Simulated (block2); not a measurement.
# DMRG/STO-6G run of SiHCl (SMILES [SiH]Cl)

What is the vertical electron affinity of SiHCl at DMRG/STO-6G? The job is set up through a Python script.

Program for the calculation: block2 0.5.4.

6 further runs of the same task are left out: 1 that didn't finish, 5 set aside as unsound or not needed.

### Step 1. The structure to begin with

The species is SiHCl (3 atoms), meant as a singlet with charge 0. As SMILES, `[SiH]Cl`. Geometry: relaxed at GFN2-xTB.

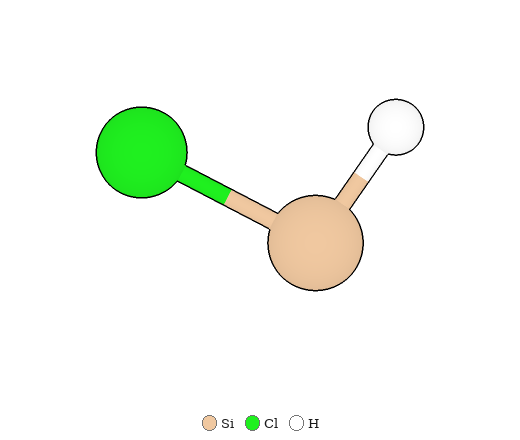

The structure, seen from a chosen angle (silicon light orange, chlorine green, hydrogen white).

### Step 2. A single-point energy at DMRG/STO-6G

block2_dmrg.py reads:

```python
import numpy as np
from pyscf import cc, dft, gto, mcscf, mp, scf
from pyblock2._pyscf.ao2mo import integrals as itg
from pyblock2.driver.core import DMRGDriver, SymmetryTypes

mol = gto.M(atom="""
Si
Cl 1 2.063384
H 1 1.48347 2 97.25534
""", basis="sto-6g", verbose=4)
print("basis functions = %d" % (mol.nao))
mf = scf.RHF(mol)
mf.conv_tol = 1e-10
mf.max_cycle = 200
mf.kernel()
if not mf.converged:
    mf = mf.newton().run(mf.mo_coeff, mf.mo_occ)
print(f"E(HF) = {mf.e_tot:.10f}")
ref = mf
pt = mp.MP2(ref, frozen=10).run()
mycc = cc.CCSD(ref, frozen=10)
mycc.max_cycle = 150
mycc.kernel()
print(f"E(MP2) = {pt.e_tot:.10f}")
if mycc.converged:
    print("CCSD total energy = %.10f" % (mycc.e_tot))
    print("E(CCSD(T)) = %.10f" % (mycc.e_tot + mycc.ccsd_t()))
    print("T1 = %.4f" % (mycc.get_t1_diagnostic()))
ks = dft.RKS(mol, xc="b3lyp").set(conv_tol=1e-9, verbose=3).run()
if ks.converged:
    print("E(B3LYP) = %.8f" % (ks.e_tot))
ks = dft.RKS(mol, xc="tpssh").set(conv_tol=1e-9, verbose=3).run()
if ks.converged:
    print("E(TPSSh) = %.8f" % (ks.e_tot))
ks = dft.RKS(mol, xc="bhandhlyp").set(conv_tol=1e-9, verbose=3).run()
if ks.converged:
    print("E(BHLYP) = %.8f" % (ks.e_tot))
ks = dft.RKS(mol, xc="tpss").set(conv_tol=1e-9, verbose=3).run()
if ks.converged:
    print(f"E(TPSS) = {ks.e_tot:.8f}")
occ_no, mo = mcscf.addons.make_natural_orbitals(cc.CCSD(mf, frozen=10).run())
mf.mo_coeff = mo
ncas, n_elec, spin, ecore, h1e, g2e, orb_sym = itg.get_rhf_integrals(mf, ncore=10, ncas=9, pg_symm=False, g2e_symm=8)
dmrg = DMRGDriver(scratch="./tmp", symm_type=SymmetryTypes.SU2, stack_mem=1500 << 20, n_threads=1)
dmrg.initialize_system(n_sites=ncas, n_elec=n_elec, spin=spin, orb_sym=orb_sym)
mpo = dmrg.get_qc_mpo(h1e=h1e, g2e=g2e, ecore=ecore, iprint=0)
occs = np.array([1.9] * 6 + [0.1] * 3)
psi = dmrg.get_random_mps(tag="GS", bond_dim=25, nroots=1, occs=occs)
bond_dims = [25] * 4 + [50] * 4 + [75] * 3 + [100] * 3
noises = [0.001] * 4 + [0.0001] * 4 + [0.0001] * 3 + [1e-05] * 3 + [0]
thrds = [1e-08] * 14
e = dmrg.dmrg(mpo, psi, n_sweeps=20, tol=1e-07, bond_dims=bond_dims, noises=noises, thrds=thrds, iprint=1)
ms, dws, es = dmrg.get_dmrg_results()
print("DW = %.3e" % (dws[-1]))
print(f"total energy = {e:.10f}")
dm1 = dmrg.get_1pdm(psi)
print("NOONs =", np.round(np.linalg.eigvalsh(dm1)[::-1], 5).tolist())
print("max block entropy = %.4f" % (max(dmrg.get_bipartite_entanglement(psi))))
ci = mcscf.CASCI(mf, 9, (6, 6))
ci.fix_spin_(ss=0)
ci.fcisolver.conv_tol = 1e-10
ci.fcisolver.max_cycle = 200
ci.kernel()
print(f"FCI energy = {ci.e_tot:.10f}")
```

Run with:

```sh
python block2_dmrg.py
```

What it wrote:

```text
[INPUT] verbose = 4
[INPUT] num. atoms = 3
[INPUT] num. electrons = 32
[INPUT] charge = 0
[INPUT] spin (= nelec alpha-beta = 2S) = 0
[INPUT] symmetry False subgroup None
[INPUT] Mole.unit = angstrom
[INPUT] Symbol           X                Y                Z      unit          X                Y                Z       unit  Magmom
[INPUT]  1 Si     0.000000000000   0.000000000000   0.000000000000 AA    0.000000000000   0.000000000000   0.000000000000 Bohr   0.0
[INPUT]  2 Cl     2.063384000000   0.000000000000   0.000000000000 AA    3.899230649810   0.000000000000   0.000000000000 Bohr   0.0
[INPUT]  3 H     -0.187349538800   0.000000000000   1.471592128007 AA   -0.354039317896   0.000000000000   2.780906088999 Bohr   0.0

nuclear repulsion = 69.3770360109106
number of shells = 11
number of NR pGTOs = 114
number of NR cGTOs = 19
basis = sto-6g
ecp = {}
CPU time:         0.34
basis functions = 19

******** <class 'pyscf.scf.hf.RHF'> ********
method = RHF
initial guess = minao
damping factor = 0
level_shift factor = 0
DIIS = <class 'pyscf.scf.diis.CDIIS'>
diis_start_cycle = 1
diis_space = 8
diis_damp = 0
SCF conv_tol = 1e-10
SCF conv_tol_grad = None
SCF max_cycles = 200
direct_scf = True
direct_scf_tol = 1e-13
chkfile to save SCF result = tmpyacfm8ra
max_memory 1800 MB (current use 109 MB)
Set gradient conv threshold to 1e-05
Initial guess from minao.
init E= -745.922276772383
  HOMO = -0.18077293564719  LUMO = 0.0570022874888425  gap/eV = 6.47019
cycle= 1 E= -746.427013938256  delta_E= -0.505  |g|= 0.179  |ddm|= 2.04
  HOMO = -0.275525118692939  LUMO = 0.141226135375197  gap/eV = 11.34038
cycle= 2 E= -746.449080524514  delta_E= -0.0221  |g|= 0.0277  |ddm|= 0.552
  HOMO = -0.265208259200227  LUMO = 0.176021626394546  gap/eV = 12.00648
cycle= 3 E= -746.449544633944  delta_E= -0.000464  |g|= 0.00862  |ddm|= 0.0678
  HOMO = -0.265951385640121  LUMO = 0.176437152707271  gap/eV = 12.03801
cycle= 4 E= -746.449629634882  delta_E= -8.5e-05  |g|= 0.002  |ddm|= 0.0394
  HOMO = -0.266113992445926  LUMO = 0.176395885012206  gap/eV = 12.04131
cycle= 5 E= -746.449635169517  delta_E= -5.53e-06  |g|= 0.00035  |ddm|= 0.0105
  HOMO = -0.266113063616872  LUMO = 0.176433917584055  gap/eV = 12.04232
cycle= 6 E= -746.449635322186  delta_E= -1.53e-07  |g|= 3.86e-05  |ddm|= 0.0016
  HOMO = -0.266108856831119  LUMO = 0.176433653296878  gap/eV = 12.04220
cycle= 7 E= -746.449635323895  delta_E= -1.71e-09  |g|= 6.74e-06  |ddm|= 0.000156
  HOMO = -0.266108775769091  LUMO = 0.176434209790298  gap/eV = 12.04221
cycle= 8 E= -746.44963532394  delta_E= -4.56e-11  |g|= 7.89e-07  |ddm|= 2.58e-05
  HOMO = -0.266108674386117  LUMO = 0.176434193073262  gap/eV = 12.04220
Extra cycle  E= -746.449635323942  delta_E= -1.36e-12  |g|= 2.88e-07  |ddm|= 2.17e-06
converged SCF energy = -746.449635323942
E(HF) = -746.4496353239

******** <class 'pyscf.mp.mp2.RMP2'> ********
nocc = 6, nmo = 9
frozen orbitals 10
max_memory 1800 MB (current use 124 MB)
E(RMP2) = -746.483279047239  E_corr = -0.0336437232976389
E(SCS-RMP2) = -746.487989674495  E_corr = -0.0383543505534441
E_corr(same-spin) = -0.00232859700429537
E_corr(oppo-spin) = -0.0313151262933436

******** <class 'pyscf.cc.ccsd.CCSD'> ********
CC2 = 0
CCSD nocc = 6, nmo = 9
frozen orbitals 10
max_cycle = 150
direct = 0
conv_tol = 1e-07
conv_tol_normt = 1e-05
diis_space = 6
diis_start_cycle = 0
diis_start_energy_diff = 1e+09
max_memory 1800 MB (current use 124 MB)
Init t2, MP2 energy = -746.483279048653  E_corr(MP2) -0.0336437247115709
Init E_corr(CCSD) = -0.0336437247116256
cycle = 1  E_corr(CCSD) = -0.0427620912106155  dE = -0.0091183665  norm(t1,t2) = 0.0478027
cycle = 2  E_corr(CCSD) = -0.0467742313278056  dE = -0.00401214012  norm(t1,t2) = 0.0208781
cycle = 3  E_corr(CCSD) = -0.0494648619918343  dE = -0.00269063066  norm(t1,t2) = 0.0105338
cycle = 4  E_corr(CCSD) = -0.0496816395330083  dE = -0.000216777541  norm(t1,t2) = 0.00258096
cycle = 5  E_corr(CCSD) = -0.049576893459614  dE = 0.000104746073  norm(t1,t2) = 0.001123
cycle = 6  E_corr(CCSD) = -0.0495811722578937  dE = -4.27879828e-06  norm(t1,t2) = 0.000210758
cycle = 7  E_corr(CCSD) = -0.0495773474887183  dE = 3.82476918e-06  norm(t1,t2) = 4.14484e-05
cycle = 8  E_corr(CCSD) = -0.0495774786085141  dE = -1.31119796e-07  norm(t1,t2) = 1.21697e-05
cycle = 9  E_corr(CCSD) = -0.0495773611773528  dE = 1.17431161e-07  norm(t1,t2) = 4.21687e-06
cycle = 10  E_corr(CCSD) = -0.0495774319991597  dE = -7.08218069e-08  norm(t1,t2) = 1.14275e-06
CCSD converged
E(CCSD) = -746.4992127559409  E_corr = -0.04957743199915971
E(MP2) = -746.4832790472
CCSD total energy = -746.4992127559
CCSD(T) correction = -0.000976214996153172
E(CCSD(T)) = -746.5001889709
T1 = 0.0110
radial grids:
    Treutler-Ahlrichs [JCP 102, 346 (1995); DOI:10.1063/1.469408] (M4) radial grids

becke partition: Becke, JCP 88, 2547 (1988); DOI:10.1063/1.454033
pruning grids: <function nwchem_prune at 0x7951ed1c98a0>
grids dens level: 3
symmetrized grids: False
atomic radii adjust function: <function treutler_atomic_radii_adjust at 0x7951ed1c9da0>
tot grids = 47872
converged SCF energy = -747.630047480455
E(B3LYP) = -747.63004748
radial grids:
    Treutler-Ahlrichs [JCP 102, 346 (1995); DOI:10.1063/1.469408] (M4) radial grids

becke partition: Becke, JCP 88, 2547 (1988); DOI:10.1063/1.454033
pruning grids: <function nwchem_prune at 0x7951ed1c98a0>
grids dens level: 3
symmetrized grids: False
atomic radii adjust function: <function treutler_atomic_radii_adjust at 0x7951ed1c9da0>
tot grids = 47872
converged SCF energy = -747.678950710063
E(TPSSh) = -747.67895071
radial grids:
    Treutler-Ahlrichs [JCP 102, 346 (1995); DOI:10.1063/1.469408] (M4) radial grids

becke partition: Becke, JCP 88, 2547 (1988); DOI:10.1063/1.454033
pruning grids: <function nwchem_prune at 0x7951ed1c98a0>
grids dens level: 3
symmetrized grids: False
atomic radii adjust function: <function treutler_atomic_radii_adjust at 0x7951ed1c9da0>
tot grids = 47872
converged SCF energy = -747.644561674426
E(BHLYP) = -747.64456167
radial grids:
    Treutler-Ahlrichs [JCP 102, 346 (1995); DOI:10.1063/1.469408] (M4) radial grids

becke partition: Becke, JCP 88, 2547 (1988); DOI:10.1063/1.454033
pruning grids: <function nwchem_prune at 0x7951ed1c98a0>
grids dens level: 3
symmetrized grids: False
atomic radii adjust function: <function treutler_atomic_radii_adjust at 0x7951ed1c9da0>
tot grids = 47872
converged SCF energy = -747.677845115121
E(TPSS) = -747.67784512

******** <class 'pyscf.cc.ccsd.CCSD'> ********
CC2 = 0
CCSD nocc = 6, nmo = 9
frozen orbitals 10
max_cycle = 50
direct = 0
conv_tol = 1e-07
conv_tol_normt = 1e-05
diis_space = 6
diis_start_cycle = 0
diis_start_energy_diff = 1e+09
max_memory 1800 MB (current use 189 MB)
Init t2, MP2 energy = -746.483279048653  E_corr(MP2) -0.0336437247115709
Init E_corr(CCSD) = -0.0336437247116256
cycle = 1  E_corr(CCSD) = -0.0427620912106155  dE = -0.0091183665  norm(t1,t2) = 0.0478027
cycle = 2  E_corr(CCSD) = -0.0467742313278056  dE = -0.00401214012  norm(t1,t2) = 0.0208781
cycle = 3  E_corr(CCSD) = -0.0494648619918343  dE = -0.00269063066  norm(t1,t2) = 0.0105338
cycle = 4  E_corr(CCSD) = -0.0496816395330083  dE = -0.000216777541  norm(t1,t2) = 0.00258096
cycle = 5  E_corr(CCSD) = -0.049576893459614  dE = 0.000104746073  norm(t1,t2) = 0.001123
cycle = 6  E_corr(CCSD) = -0.0495811722578937  dE = -4.27879828e-06  norm(t1,t2) = 0.000210758
cycle = 7  E_corr(CCSD) = -0.0495773474887183  dE = 3.82476918e-06  norm(t1,t2) = 4.14484e-05
cycle = 8  E_corr(CCSD) = -0.0495774786085141  dE = -1.31119796e-07  norm(t1,t2) = 1.21697e-05
cycle = 9  E_corr(CCSD) = -0.0495773611773528  dE = 1.17431161e-07  norm(t1,t2) = 4.21687e-06
cycle = 10  E_corr(CCSD) = -0.0495774319991597  dE = -7.08218069e-08  norm(t1,t2) = 1.14275e-06
CCSD converged
E(CCSD) = -746.4992127559409  E_corr = -0.04957743199915971
cycle = 1  norm(lambda1,lambda2) = 0.00891067
cycle = 2  norm(lambda1,lambda2) = 0.00287418
cycle = 3  norm(lambda1,lambda2) = 0.00142984
cycle = 4  norm(lambda1,lambda2) = 0.000408613
cycle = 5  norm(lambda1,lambda2) = 0.00015993
cycle = 6  norm(lambda1,lambda2) = 2.26769e-05
cycle = 7  norm(lambda1,lambda2) = 6.8347e-06

Sweep =    0 | Direction =  forward | Bond dimension =   25 | Noise =  1.00e-03 | Dav threshold =  1.00e-08
Time elapsed =      0.013 | E =    -746.4734185335 | DW = 1.42499e-08

Sweep =    1 | Direction = backward | Bond dimension =   25 | Noise =  1.00e-03 | Dav threshold =  1.00e-08
Time elapsed =      0.037 | E =    -746.4967204800 | DE = -2.33e-02 | DW = 2.61392e-06

Sweep =    2 | Direction =  forward | Bond dimension =   25 | Noise =  1.00e-03 | Dav threshold =  1.00e-08
Time elapsed =      0.072 | E =    -746.4997988568 | DE = -3.08e-03 | DW = 7.36312e-05

Sweep =    3 | Direction = backward | Bond dimension =   25 | Noise =  1.00e-03 | Dav threshold =  1.00e-08
Time elapsed =      0.109 | E =    -746.5001446088 | DE = -3.46e-04 | DW = 7.31985e-05

Sweep =    4 | Direction =  forward | Bond dimension =   50 | Noise =  1.00e-04 | Dav threshold =  1.00e-08
Time elapsed =      0.165 | E =    -746.5003750614 | DE = -2.30e-04 | DW = 4.33546e-07

Sweep =    5 | Direction = backward | Bond dimension =   50 | Noise =  1.00e-04 | Dav threshold =  1.00e-08
Time elapsed =      0.240 | E =    -746.5004319779 | DE = -5.69e-05 | DW = 4.33217e-06

Sweep =    6 | Direction =  forward | Bond dimension =   50 | Noise =  1.00e-04 | Dav threshold =  1.00e-08
Time elapsed =      0.315 | E =    -746.5004364683 | DE = -4.49e-06 | DW = 2.02104e-06

Sweep =    7 | Direction = backward | Bond dimension =   50 | Noise =  1.00e-04 | Dav threshold =  1.00e-08
Time elapsed =      0.390 | E =    -746.5004364691 | DE = -7.75e-10 | DW = 4.46377e-06

Sweep =    8 | Direction =  forward | Bond dimension =   75 | Noise =  1.00e-04 | Dav threshold =  1.00e-08
Time elapsed =      0.482 | E =    -746.5004368140 | DE = -3.45e-07 | DW = 7.44043e-08

Sweep =    9 | Direction = backward | Bond dimension =   75 | Noise =  1.00e-04 | Dav threshold =  1.00e-08
Time elapsed =      0.583 | E =    -746.5004368149 | DE = -8.60e-10 | DW = 3.39634e-07

Sweep =   10 | Direction =  forward | Bond dimension =   75 | Noise =  1.00e-04 | Dav threshold =  1.00e-08
Time elapsed =      0.684 | E =    -746.5004368930 | DE = -7.81e-08 | DW = 7.43958e-08

Sweep =   11 | Direction = backward | Bond dimension =  100 | Noise =  1.00e-05 | Dav threshold =  1.00e-08
Time elapsed =      0.804 | E =    -746.5004368977 | DE = -4.67e-09 | DW = 1.37780e-09

Sweep =   12 | Direction =  forward | Bond dimension =  100 | Noise =  1.00e-05 | Dav threshold =  1.00e-08
Time elapsed =      0.935 | E =    -746.5004368962 | DE = 1.48e-09 | DW = 2.12109e-09

Sweep =   13 | Direction = backward | Bond dimension =  100 | Noise =  1.00e-05 | Dav threshold =  1.00e-08
Time elapsed =      1.065 | E =    -746.5004368962 | DE = 6.57e-12 | DW = 1.06615e-09

Sweep =   14 | Direction =  forward | Bond dimension =  100 | Noise =  0.00e+00 | Dav threshold =  1.00e-08
Time elapsed =      1.170 | E =    -746.5004368960 | DE = 2.09e-10 | DW = 3.29728e-20

DW = 3.297e-20
total energy = -746.5004368960
NOONs = [1.99979, 1.99923, 1.99143, 1.98528, 1.97333, 1.94104, 0.05122, 0.03348, 0.0252]
max block entropy = 0.2876

******** <class 'pyscf.mcscf.casci.CASCI'> ********
CAS (6e+6e, 9o), ncore = 10, nvir = 0
natorb = False
canonicalization = True
sorting_mo_energy = False
max_memory 1800 MB (current use 306 MB)
******** <class 'pyscf.fci.addons.SpinPenaltyFCISolver'> ********
max. cycles = 200
conv_tol = 1e-10
davidson only = True
linear dependence = 1e-12
level shift = 0.001
max iter space = 12
max_memory 1800 MB
nroots = 1
pspace_size = 400
spin = None
Density matrix diagonal elements [1.99978952 1.99922761 1.99141772 1.98520722 1.97337582 1.94106171
 0.05123189 0.03341307 0.02527544]
CASCI converged
CASCI E = -746.500436897840  E(CI) = -28.7694631997551  S^2 = 0.0000000
FCI energy = -746.5004368978
```

It took 5.4 s on 1 thread of Intel Xeon 6975P-C (Granite Rapids), shared host; peak memory 0.28 GiB.

[end of part 1 of 2]
